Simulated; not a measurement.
# Density of states of 1H-WS₂ monolayer

1H-WS₂ monolayer, with a = 3.124 Å in the plane. A PBEsol calculation by the program (a plane-wave cutoff of 420 eV and 12 × 12 × 1 k-points). The curves are smoothed (Gaussian, σ = 0.17 eV). Zero is the top of the valence band.

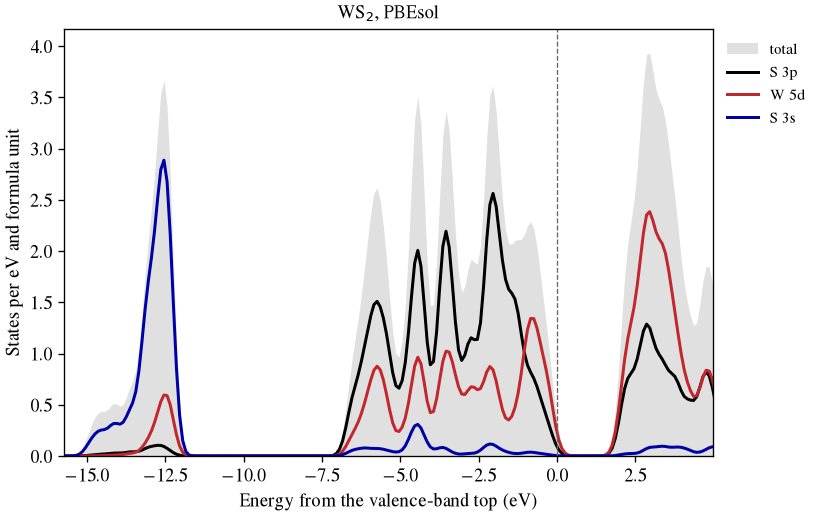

**What are the highest filled states made of?** Mostly W 5d (63 %) with S 3p (32 %), counted over the uppermost 1 eV.

**What are the lowest empty states made of?** A mix of W 5d (59 %) and S 3p (32 %), counted over 1.5 eV from the edge.

**Which shell gives the states between −15.1 and −12.0 eV, and how many electrons per formula unit do they hold?** Mainly S 3s (76 %) with W 5d (11 %); 4 electrons.

PBEsol as a rule gives too small a gap. The run has no spin–orbit coupling, which matters for W.

Cost of the run (SCF, states at listed k-points, fields at the nuclei and DOS, PBEsol, WS2, 3 atoms, k-mesh 12×12×1, cutoff 420 eV): 3.4 s of wall time on 8 threads of Arm Neoverse V2, shared host.
